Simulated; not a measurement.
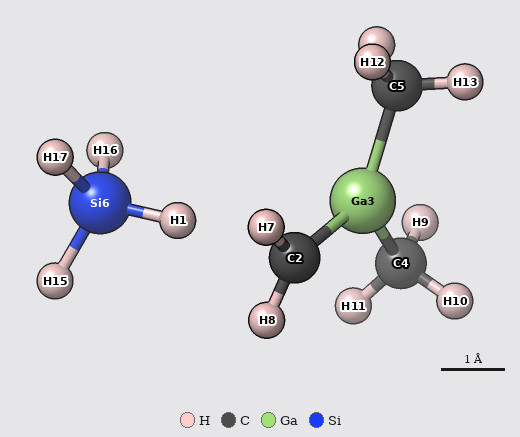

Figure 1. The structure as given in the input (ball-and-stick view, seen at a tilt; atoms are numbered from 1 in the order of the input). Sticks mark near contacts. Bond lengths as drawn: C–Ga 1.93 to 1.97 Å, C–H 1.09 to 1.12 Å and H–Si 1.34 to 1.49 Å.

Run report: C3H12GaSi, geometry relaxation (part 1 of 3)

C3H12GaSi, multiplicity 2, computed with UKS PBE0-D4/def2-TZVP.

The geometry is a transition state displaced along its imaginary mode. The reaction was set up to form H1–Si6 and to break H1–C2 (atoms counted from 1 in the order of the input); sticks are drawn by distance alone. Figures and captions count atoms from 1; the log counts them from 0 in places.

### Log
```
Functional definition: PBE0
  name "PBE0"
  cite "Adamo & Barone, J. Chem. Phys. 110, 6158 (1999) doi:10.1063/1.478522"
  cite "Perdew, Burke & Ernzerhof, Phys. Rev. Lett. 77, 3865 (1996) doi:10.1103/PhysRevLett.77.3865"
  parent pbe
  parameter a = 0.25
  parameter kappa = 0.804
  parameter beta = 0.06672455060314922
  exchange = (1 - a)*pbe_x(kappa = kappa, mu = beta*pi^2/3) + a*exact_x
  correlation = pbe_c(beta = beta)
1749 factors; their error is unknown
mean field evaluation 1: about -63533.1168 eV, gradient 5.7e1 eV
mean field evaluation 2: about -63529.1317 eV, gradient 6.2e1 eV
mean field evaluation 4: about -63546.7944 eV, gradient 3.0e0 eV
mean field evaluation 8: about -63546.8172 eV, gradient 1.3e-1 eV
mean field evaluation 16: about -63547.0238 eV, gradient 4.1e-4 eV
mean field -63547.02381865 eV, -2335.3100516155 hartree, gradient 2.4e-5 eV, S^2 0.754613; 0 other end points of the search recorded, 0 dependent functions left out
the calculation of the forces begins
reference -63547.02386274 eV, -2335.3100532358 hartree; 38, 37 occupied and 212, 213 virtual orbitals, 1749 factors
relax step   1: F+E_penalty+E_count = -63547.31147393 eV  Δ(F+E_penalty+E_count) = +0.000e0 eV  max|allowed force component| = 2.711e0 eV/Å  Δτ_max = 0.0000 Å  (34 SCF iters, accepted)
these checks for a lower state are left out or cut short: starts, cluster_reference, orbital_swaps, neighbouring_geometries, increment
1749 factors; their error is unknown
mean field -63547.30079304 eV, -2335.3202302365 hartree, gradient 1.9e-5 eV, S^2 0.754578; 0 other end points of the search recorded, 0 dependent functions left out
[... from here on the field's lines of each further geometry are left out, up to the last ...]
relax step   2: F+E_penalty+E_count = -63547.57999576 eV  Δ(F+E_penalty+E_count) = -2.685e-1 eV  max|allowed force component| = 9.773e-1 eV/Å  Δτ_max = 0.1950 Å  (35 SCF iters, accepted)
relax step   3: F+E_penalty+E_count = -63547.62051047 eV  Δ(F+E_penalty+E_count) = -4.051e-2 eV  max|allowed force component| = 1.060e0 eV/Å  Δτ_max = 0.1517 Å  (35 SCF iters, accepted)
relax step   4: F+E_penalty+E_count = -63547.63427180 eV  Δ(F+E_penalty+E_count) = -1.376e-2 eV  max|allowed force component| = 1.290e0 eV/Å  Δτ_max = 0.1998 Å  (36 SCF iters, accepted)
relax step   5: F+E_penalty+E_count = -63547.68096004 eV  Δ(F+E_penalty+E_count) = -4.669e-2 eV  max|allowed force component| = 1.545e-1 eV/Å  Δτ_max = 0.0581 Å  (36 SCF iters, accepted)
relax step   6: F+E_penalty+E_count = -63547.68435697 eV  Δ(F+E_penalty+E_count) = -3.397e-3 eV  max|allowed force component| = 4.320e-2 eV/Å  Δτ_max = 0.0626 Å  (37 SCF iters, accepted)
relax step   7: F+E_penalty+E_count = -63547.68574458 eV  Δ(F+E_penalty+E_count) = -1.388e-3 eV  max|allowed force component| = 4.437e-2 eV/Å  Δτ_max = 0.0817 Å  (36 SCF iters, accepted)
relax step   8: F+E_penalty+E_count = -63547.68737579 eV  Δ(F+E_penalty+E_count) = -1.631e-3 eV  max|allowed force component| = 3.833e-2 eV/Å  Δτ_max = 0.0527 Å  (35 SCF iters, accepted)
relax step   9: F+E_penalty+E_count = -63547.69261959 eV  Δ(F+E_penalty+E_count) = -5.244e-3 eV  max|allowed force component| = 1.229e-1 eV/Å  Δτ_max = 0.1992 Å  (34 SCF iters, accepted)
relax step  10: F+E_penalty+E_count = -63547.69278382 eV  Δ(F+E_penalty+E_count) = -1.642e-4 eV  max|allowed force component| = 2.812e-1 eV/Å  Δτ_max = 0.1956 Å  (34 SCF iters, accepted)
relax step  11: F+E_penalty+E_count = -63547.69209279 eV  Δ(F+E_penalty+E_count) = +6.910e-4 eV  max|allowed force component| = 5.212e-1 eV/Å  Δτ_max = 0.1914 Å  (35 SCF iters, rejected (line search))
relax step  12: F+E_penalty+E_count = -63547.70201280 eV  Δ(F+E_penalty+E_count) = -9.229e-3 eV  max|allowed force component| = 1.681e-1 eV/Å  Δτ_max = 0.0649 Å  (37 SCF iters, accepted)
relax step  13: F+E_penalty+E_count = -63547.71203010 eV  Δ(F+E_penalty+E_count) = -1.002e-2 eV  max|allowed force component| = 1.059e-1 eV/Å  Δτ_max = 0.0976 Å  (36 SCF iters, accepted)
relax step  14: F+E_penalty+E_count = -63547.72164866 eV  Δ(F+E_penalty+E_count) = -9.619e-3 eV  max|allowed force component| = 1.473e-1 eV/Å  Δτ_max = 0.1465 Å  (35 SCF iters, accepted)
relax step  15: F+E_penalty+E_count = -63547.73387184 eV  Δ(F+E_penalty+E_count) = -1.222e-2 eV  max|allowed force component| = 1.996e-1 eV/Å  Δτ_max = 0.1945 Å  (36 SCF iters, accepted)
relax step  16: F+E_penalty+E_count = -63547.73921263 eV  Δ(F+E_penalty+E_count) = -5.341e-3 eV  max|allowed force component| = 2.081e-1 eV/Å  Δτ_max = 0.1949 Å  (36 SCF iters, accepted)
relax step  17: F+E_penalty+E_count = -63547.71721432 eV  Δ(F+E_penalty+E_count) = +2.200e-2 eV  max|allowed force component| = 1.073e0 eV/Å  Δτ_max = 0.0737 Å  (36 SCF iters, rejected (line search))
relax step  18: F+E_penalty+E_count = -63547.74293935 eV  Δ(F+E_penalty+E_count) = -3.727e-3 eV  max|allowed force component| = 5.971e-2 eV/Å  Δτ_max = 0.0366 Å  (34 SCF iters, accepted)
relax step  19: F+E_penalty+E_count = -63547.74571162 eV  Δ(F+E_penalty+E_count) = -2.772e-3 eV  max|allowed force component| = 1.073e-1 eV/Å  Δτ_max = 0.0850 Å  (34 SCF iters, accepted)
relax step  20: F+E_penalty+E_count = -63547.74606142 eV  Δ(F+E_penalty+E_count) = -3.498e-4 eV  max|allowed force component| = 1.536e-1 eV/Å  Δτ_max = 0.0980 Å  (34 SCF iters, accepted)
relax step  21: F+E_penalty+E_count = -63547.74702615 eV  Δ(F+E_penalty+E_count) = -9.647e-4 eV  max|allowed force component| = 1.368e-1 eV/Å  Δτ_max = 0.0502 Å  (35 SCF iters, accepted)
relax step  22: F+E_penalty+E_count = -63547.75207510 eV  Δ(F+E_penalty+E_count) = -5.049e-3 eV  max|allowed force component| = 9.954e-2 eV/Å  Δτ_max = 0.0523 Å  (36 SCF iters, accepted)
relax step  23: F+E_penalty+E_count = -63547.75527302 eV  Δ(F+E_penalty+E_count) = -3.198e-3 eV  max|allowed force component| = 8.790e-2 eV/Å  Δτ_max = 0.0628 Å  (36 SCF iters, accepted)
relax step  24: F+E_penalty+E_count = -63547.75711713 eV  Δ(F+E_penalty+E_count) = -1.844e-3 eV  max|allowed force component| = 3.093e-1 eV/Å  Δτ_max = 0.1951 Å  (34 SCF iters, accepted)
relax step  25: F+E_penalty+E_count = -63547.76553959 eV  Δ(F+E_penalty+E_count) = -8.422e-3 eV  max|allowed force component| = 1.579e-1 eV/Å  Δτ_max = 0.0222 Å  (36 SCF iters, accepted)
relax step  26: F+E_penalty+E_count = -63547.77113648 eV  Δ(F+E_penalty+E_count) = -5.597e-3 eV  max|allowed force component| = 1.035e-1 eV/Å  Δτ_max = 0.1267 Å  (35 SCF iters, accepted)
relax step  27: F+E_penalty+E_count = -63547.78398202 eV  Δ(F+E_penalty+E_count) = -1.285e-2 eV  max|allowed force component| = 1.345e-1 eV/Å  Δτ_max = 0.1900 Å  (34 SCF iters, accepted)
relax step  28: F+E_penalty+E_count = -63547.77458123 eV  Δ(F+E_penalty+E_count) = +9.401e-3 eV  max|allowed force component| = 5.594e-1 eV/Å  Δτ_max = 0.1947 Å  (35 SCF iters, rejected (line search))
relax step  29: F+E_penalty+E_count = -63547.79645168 eV  Δ(F+E_penalty+E_count) = -1.247e-2 eV  max|allowed force component| = 4.280e-2 eV/Å  Δτ_max = 0.0972 Å  (36 SCF iters, accepted)
relax step  30: F+E_penalty+E_count = -63547.80316987 eV  Δ(F+E_penalty+E_count) = -6.718e-3 eV  max|allowed force component| = 3.704e-2 eV/Å  Δτ_max = 0.0988 Å  (34 SCF iters, accepted)
relax step  31: F+E_penalty+E_count = -63547.80528158 eV  Δ(F+E_penalty+E_count) = -2.112e-3 eV  max|allowed force component| = 1.198e-1 eV/Å  Δτ_max = 0.1461 Å  (35 SCF iters, accepted)
relax step  32: F+E_penalty+E_count = -63547.80680015 eV  Δ(F+E_penalty+E_count) = -1.519e-3 eV  max|allowed force component| = 4.748e-2 eV/Å  Δτ_max = 0.0445 Å  (36 SCF iters, accepted)
relax step  33: F+E_penalty+E_count = -63547.80712041 eV  Δ(F+E_penalty+E_count) = -3.203e-4 eV  max|allowed force component| = 3.767e-2 eV/Å  Δτ_max = 0.0112 Å  (36 SCF iters, accepted)
relax step  34: F+E_penalty+E_count = -63547.80724804 eV  Δ(F+E_penalty+E_count) = -1.276e-4 eV  max|allowed force component| = 1.189e-2 eV/Å  Δτ_max = 0.0184 Å  (36 SCF iters, accepted)
relax step  35: F+E_penalty+E_count = -63547.80734736 eV  Δ(F+E_penalty+E_count) = -9.932e-5 eV  max|allowed force component| = 3.897e-3 eV/Å  Δτ_max = 0.0102 Å  (36 SCF iters, accepted)
relax step  36: F+E_penalty+E_count = -63547.80735813 eV  Δ(F+E_penalty+E_count) = -1.077e-5 eV  max|allowed force component| = 5.254e-3 eV/Å  Δτ_max = 0.0070 Å  (29 SCF iters, accepted)
relax step  37: F+E_penalty+E_count = -63547.80736105 eV  Δ(F+E_penalty+E_count) = -2.923e-6 eV  max|allowed force component| = 5.234e-3 eV/Å  Δτ_max = 0.0071 Å  (30 SCF iters, accepted)
the calculation of the forces begins
reference -63547.48014966 eV, -2335.3268214708 hartree; 38, 37 occupied and 212, 213 virtual orbitals, 1749 factors
relax step  38: F+E_penalty+E_count = -63547.80737079 eV  Δ(F+E_penalty+E_count) = -9.740e-6 eV  max|allowed force component| = 1.450e-3 eV/Å  Δτ_max = 0.0029 Å  (29 SCF iters, accepted)
1749 factors; their error is unknown
mean field evaluation 288: about -63547.4799 eV, gradient 2.5e-1 eV
```

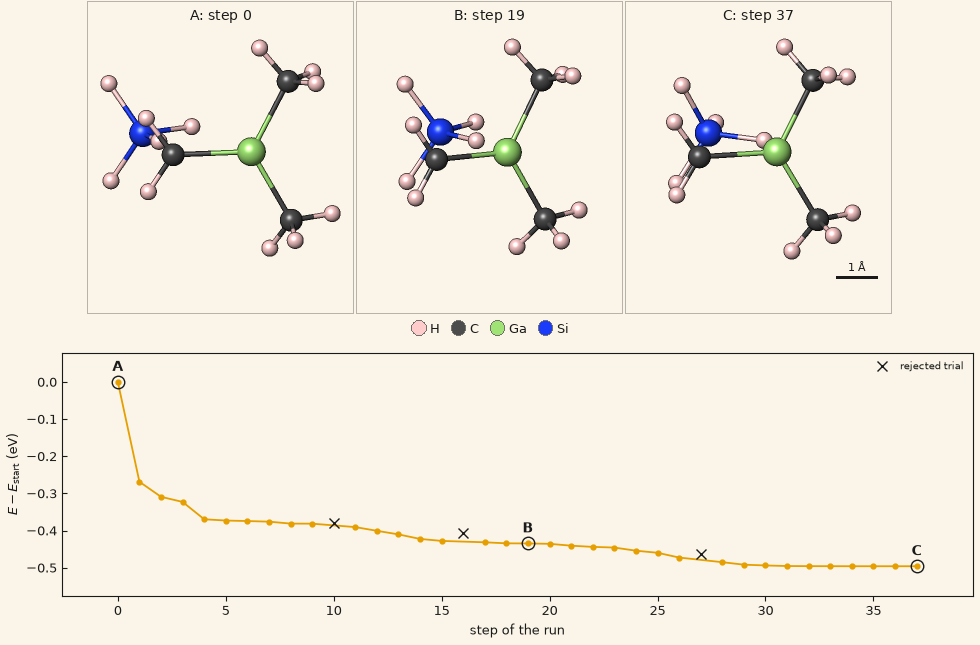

Figure 2. Frames of the relaxation (ball-and-stick view, seen at a tilt) above the curves, on which the letters mark them (the first geometry is step 0 here and step 1 in the log).

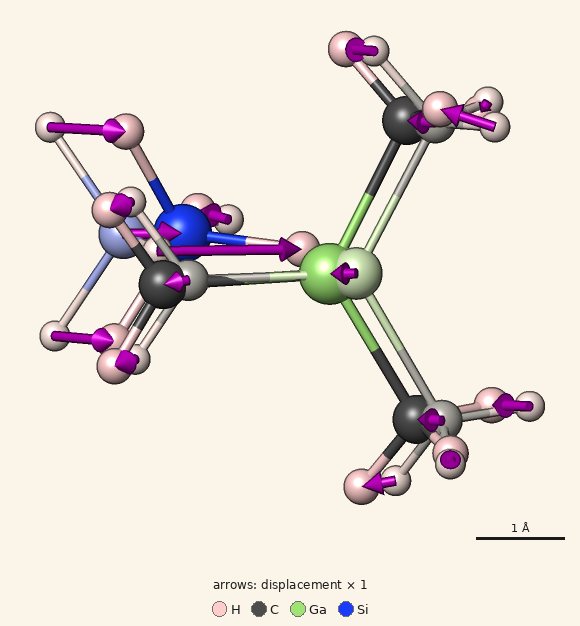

Figure 3. Start (faint) and end (solid) with the displacements as pink arrows, at true length (ball-and-stick view, seen at a tilt). The two geometries are laid on each other by the best rigid fit. H1 moves most after the best rigid fit: 1.72 Å. Largest moves by element: H 1.72 Å, Si 0.72 Å, C 0.40 Å, Ga 0.34 Å. Among the contacts that change: H1–Si6 1.343 → 1.497 Å, C2–H7 1.115 → 1.089 Å, C2–Ga3 1.932 → 1.956 Å, Ga3–C4 1.967 → 1.974 Å. Among the angles that change: H7–C2–H8 110.2° → 112.8°, H15–Si6–H17 109.4° → 111.6°, H1–Si6–H16 108.7° → 106.7°. The energy falls by 0.496 eV in 37 geometry steps. The largest force component goes from 2.7 to 0.0014 eV/Å. The line search rejected the trial steps at points 10, 16, 27 (counted from 0) and went back. (Atoms are counted from 1 in the order of the input.)

```
mean field -63547.48010726 eV, -2335.3268199129 hartree, gradient 2.6e-5 eV, S^2 0.754411; 1 other end points of the search recorded, 0 dependent functions left out
the calculation of the forces begins
reference -63547.48014966 eV, -2335.3268214708 hartree; 38, 37 occupied and 212, 213 virtual orbitals, 1749 factors
Total energy: -63547.80741319 eV, -2335.3388481837 hartree
Atom 0 at    -0.607846    -1.356763    -0.172319 Å, force    -0.000408    -0.000375     0.000137 eV/Å
Atom 1 at    -0.635826     1.584545     0.956101 Å, force     0.001052     0.000933    -0.000316 eV/Å
Atom 2 at     0.688697     0.565779    -0.060623 Å, force     0.000535     0.000247    -0.000106 eV/Å
Atom 3 at     2.084984    -0.414689     0.931547 Å, force    -0.001450     0.000012     0.000494 eV/Å
Atom 4 at     0.702384     0.741514    -2.026441 Å, force    -0.000600    -0.001165     0.000917 eV/Å
Atom 5 at    -2.023177    -1.361305     0.315261 Å, force     0.000352    -0.000371    -0.000160 eV/Å
Atom 6 at    -1.386188     2.224881     0.495911 Å, force    -0.000014    -0.000266     0.000117 eV/Å
Atom 7 at    -0.678498     1.599774     2.043656 Å, force    -0.000001    -0.000118    -0.000184 eV/Å
Atom 8 at     2.441008    -1.285123     0.376962 Å, force    -0.000056    -0.000475    -0.000285 eV/Å
Atom 9 at     2.945081     0.241551     1.097394 Å, force     0.000468     0.000585     0.000093 eV/Å
Atom 10 at     1.729213    -0.743158     1.910124 Å, force     0.000066    -0.000088    -0.000284 eV/Å
Atom 11 at    -0.291356     0.966985    -2.418542 Å, force    -0.000073    -0.000171    -0.000216 eV/Å
Atom 12 at     1.365278     1.562511    -2.316937 Å, force    -0.000055     0.001105     0.000068 eV/Å
Atom 13 at     1.073840    -0.163789    -2.510797 Å, force     0.000117     0.000024    -0.000126 eV/Å
Atom 14 at    -2.037050    -1.140431     1.779391 Å, force    -0.000198    -0.000177    -0.000379 eV/Å
Atom 15 at    -2.578112    -2.704134    -0.000026 Å, force     0.000184     0.000469     0.000053 eV/Å
Atom 16 at    -2.792631    -0.318148    -0.400664 Å, force     0.000080    -0.000168     0.000178 eV/Å
Dipole moment:    -0.129008    -0.055916     0.033891 e Å
```

### Trajectory as extended XYZ (Å, eV, eV/Å), 28 of the 38 frames kept, from step=1 to step=38
```
17
Properties=species:S:1:pos:R:3:forces:R:3 step=1 energy=-63547.31147
H    -1.7420   -0.4269    0.6205    2.2096   2.5237   0.0424
C    -0.5243    1.3477    0.7967   -1.0859   0.2445   0.5880
Ga    0.9756    0.6349   -0.1906    0.1880   0.1734  -0.0095
C     2.4220   -0.2350    0.8194    0.0284  -0.0565  -0.0001
C     1.0555    0.9082   -2.1360   -0.0010  -0.0395  -0.0642
Si   -2.6244   -1.4396    0.6012   -2.3837  -2.7108  -0.0445
H    -1.4273    1.7999    0.3232    0.7737  -0.1848   0.2857
H    -0.7130    1.1552    1.8787    0.2981   0.2454  -0.7433
H     3.0306   -0.8826    0.1869    0.0250  -0.0246   0.0152
H     3.0802    0.5361    1.2342   -0.0131  -0.0112  -0.0050
H     2.0384   -0.8181    1.6600    0.0077   0.0062  -0.0133
H     0.1889    1.4504   -2.5189    0.0168  -0.0146   0.0128
H     1.9577    1.4708   -2.3957   -0.0158  -0.0172  -0.0065
H     1.1201   -0.0529   -2.6542    0.0060   0.0180  -0.0236
H    -2.9391   -1.8609    1.9904   -0.0166  -0.0303   0.0102
H    -2.0259   -2.5782   -0.1373   -0.0154  -0.1000  -0.0345
H    -3.8731   -1.0091   -0.0787   -0.0218  -0.0216  -0.0099
17
Properties=species:S:1:pos:R:3:forces:R:3 step=2 energy=-63547.58000
H    -1.7664   -0.4766    0.6110    0.8343   0.9604   0.0196
C    -0.5054    1.3861    0.8032   -0.5054   0.5932   0.4914
Ga    1.0101    0.6889   -0.1848   -0.0137  -0.0970  -0.0323
C     2.4370   -0.2285    0.8165    0.0276   0.0195   0.0101
C     1.0685    0.9160   -2.1401    0.0184   0.0226  -0.0205
Si   -2.7041   -1.5469    0.5932   -0.8505  -0.9773  -0.0198
H    -1.3348    1.9642    0.3537    0.4456  -0.3270   0.1298
H    -0.6215    1.3257    1.9023    0.1336  -0.0447  -0.5631
H     3.0384   -0.8854    0.1858   -0.0030   0.0080  -0.0081
H     3.1058    0.5278    1.2405    0.0256  -0.0246   0.0176
H     2.0383   -0.8095    1.6513   -0.0111   0.0159  -0.0100
H     0.1978    1.4526   -2.5203    0.0083   0.0040  -0.0006
H     1.9673    1.4732   -2.4201   -0.0075  -0.0002  -0.0295
H     1.1258   -0.0516   -2.6472    0.0045   0.0023   0.0298
H    -3.0085   -1.9528    1.9893   -0.0324  -0.0421  -0.0141
H    -2.1029   -2.6855   -0.1468   -0.0507  -0.0641  -0.0035
H    -3.9456   -1.0976   -0.0875   -0.0236  -0.0489   0.0031
17
Properties=species:S:1:pos:R:3:forces:R:3 step=4 energy=-63547.63427
H    -1.9052   -0.5928    0.6307    0.0816   0.0754  -0.0063
C    -0.4029    1.5592    0.8245    1.2897  -0.5766  -0.8560
Ga    1.1005    0.7978   -0.1825   -0.2144   0.0414   0.1100
C     2.4968   -0.1786    0.8148    0.0143   0.0435  -0.0236
C     1.1213    0.9670   -2.1492    0.0366   0.0301   0.0461
Si   -2.8814   -1.7048    0.6102   -0.1241  -0.1189   0.0072
H    -1.1818    2.0765    0.3207   -0.7963   0.4932  -0.1408
H    -0.4667    1.4343    1.8767   -0.3255   0.0684   0.9141
H     3.0542   -0.8556    0.1653    0.0081  -0.0368   0.0316
H     3.2145    0.5176    1.2582    0.0119   0.0534  -0.0315
H     2.0657   -0.7460    1.6427   -0.0254  -0.0453  -0.0335
H     0.2584    1.5113   -2.5355   -0.0283  -0.0332   0.0236
H     2.0222    1.4859   -2.4859    0.0491  -0.0123  -0.0002
H     1.1403   -0.0285   -2.6015   -0.0095   0.0038  -0.0322
H    -3.1977   -2.1176    2.0014    0.0083   0.0054   0.0022
H    -2.3103   -2.8619   -0.1248    0.0173  -0.0003  -0.0078
H    -4.1281   -1.2637   -0.0658    0.0066   0.0086  -0.0029
```

The PBE0-D4/def2-TZVP run behind this (17 atoms in its input) took 80 s of wall time on one NVIDIA H100 GPU, with 4 threads of AMD EPYC 7R13. Launch command: `dft run in.yaml --threads 4 --pin off --events-out ev --progress --plain --max-ram 66560MiB --backend cuda --devices 0, --max-vram 37GiB`. The host and GPU were shared with other jobs. The program was a development build.
